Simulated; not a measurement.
# Energy along a hop: V_H in MgH₂

An H vacancy in MgH₂ (Pbcn), in a supercell of 48 atoms with charge +1. A path for an H atom between two relaxed sites was found by the nudged elastic band method with three images, the highest of which climbs to the saddle (PBEsol). Points are images; the line only guides the eye.

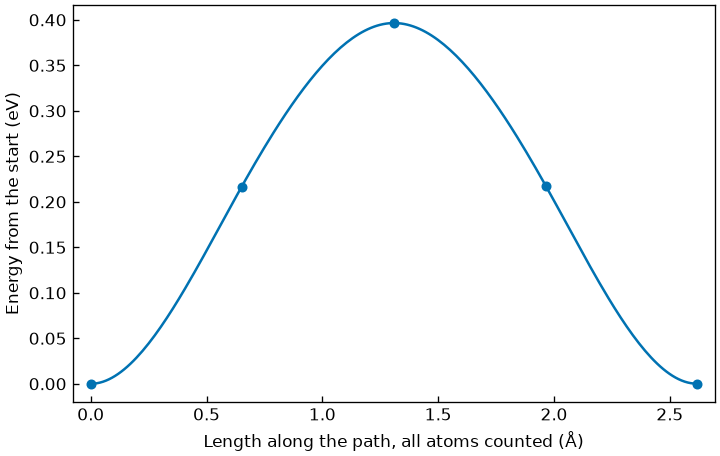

The barrier is 0.40 eV, the same both ways to within 0.01 eV. At the highest image the moving H atom is 1.81 Å from its nearest neighbour, a Mg atom, against 1.95 Å at the start. With an assumed attempt frequency of 10¹³ per second, that means about 4.7 × 10⁹ hops per second at 600 K. No image-charge correction is applied; it largely cancels along a path at fixed charge. The host's structure is taken as given; whether MgH₂ has it at room conditions isn't tested.

Values given without a source come from calculations.

Measured cost: 35 s on 4 threads of Arm Neoverse V2, shared host (nudged elastic band, PBEsol, Mg16H31, 47 atoms, charge +1, k-mesh 1×1×1, cutoff 420 eV).
